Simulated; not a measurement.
## Electronic structure of SmAu in real space

Input file:

```
crystal:
  lattice:
    - [3.36143863, 0.0, 0.0]
    - [0.0, 3.36143863, 0.0]
    - [0.0, 0.0, 3.36143863]
  atoms:
    - { symbol: Au, position: [0.0, 0.0, 0.0] }
    - { symbol: Sm, position: [0.5, 0.5, 0.5] }
hamiltonian:
  xc:
    exchange: hjs_pbesol
    correlation: pbesol
    exx: { coeff: 0.25, omega: 0.207 }
  pseudopotentials: { kind: paw }
magnetization:
  spin_polarized: true
kpoints:
  mp_grid: { grid: [5, 5, 5] }
scf:
  occupations: { method: gaussian, width: 0.05 }
output:
  forces: true
  stress: true
  eigenvalues: true
  write_density: true
  write_potential: true
  elf: true
  volumetric_format: npy
```

Run with:

```sh
dft run input.yaml --threads 2 --pin off --max-ram 5120MiB --backend cpu --events-out ev --progress --plain --runs-dir out
```

Below, planes, directions and counts refer to the conventional cell (a = 3.36 Å, b = 3.36 Å, c = 3.36 Å, α = 90.00°, β = 90.00°, γ = 90.00°).

Space group Pm-3m; computed pressure about 33 GPa in this cell; the SCF solution may not be the lowest one; spin-polarised.

Computed with Kohn-Sham DFT of a periodic cell, HSEsol, built-in PAW.

The density is the valence pseudo-density of a PAW calculation; it isn't the true density close to the nuclei.

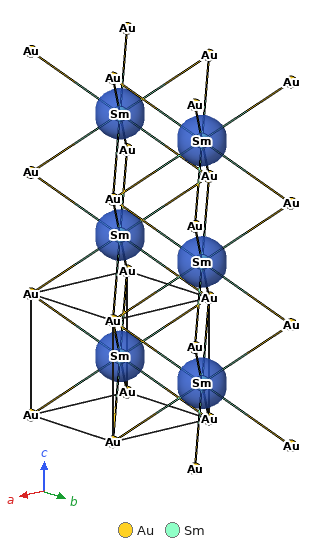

Figure 1. Isosurface of the spin density at +1 e/Å³ (blue), seen at an oblique angle. Sticks mark near contacts.

Which atoms carry the moments, and with what signs?

The spin density sits on Sm: +5.6 μB in one cell of 2 atoms, with smaller moments on Au (up to +0.05 μB): parallel moments, as they must be, since the calculation's own cell holds one magnetic site. The cell of the calculation (2 atoms) carries 5.9 μB of net spin moment.

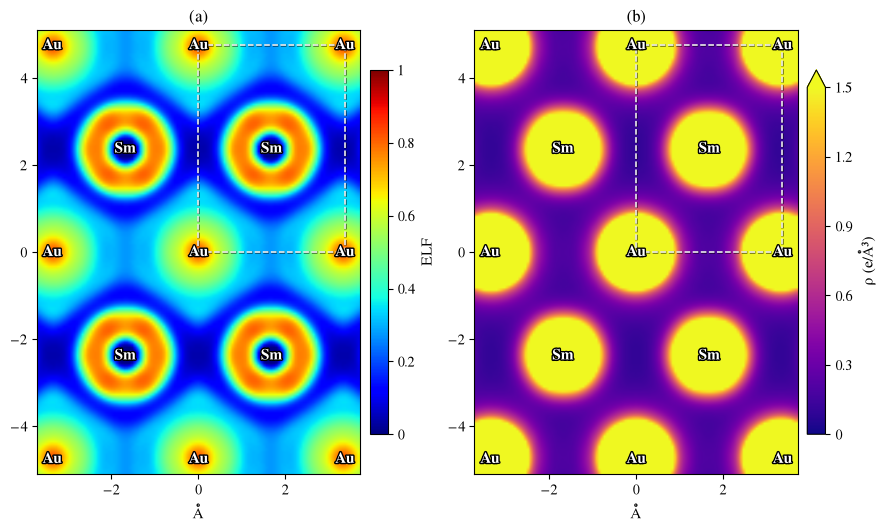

Figure 2. (a) electron localisation function; (b) valence charge density (pseudo) on the (011) plane of the conventional cell.

Describe what can be read from this map.

The plane passes through Au and Sm nuclei.
Sm–Au (2.91 Å): the density is about 0.28 e/Å³ at the midpoint; the ELF is about 0.20 at the midpoint: no localised pair shows between them.
Between the atoms the lowest density in this plane is 0.1 e/Å³.
The features right at Au and Sm lie inside the PAW spheres, where the map follows smoothed inner orbitals and isn't to be read closely.

Time and hardware: the HSEsol single point behind this (2 atoms in its input) took 48 s of wall time on 2 threads of Arm Neoverse V1, with a peak memory of 1 GiB. The host was shared, and the program was a development build.
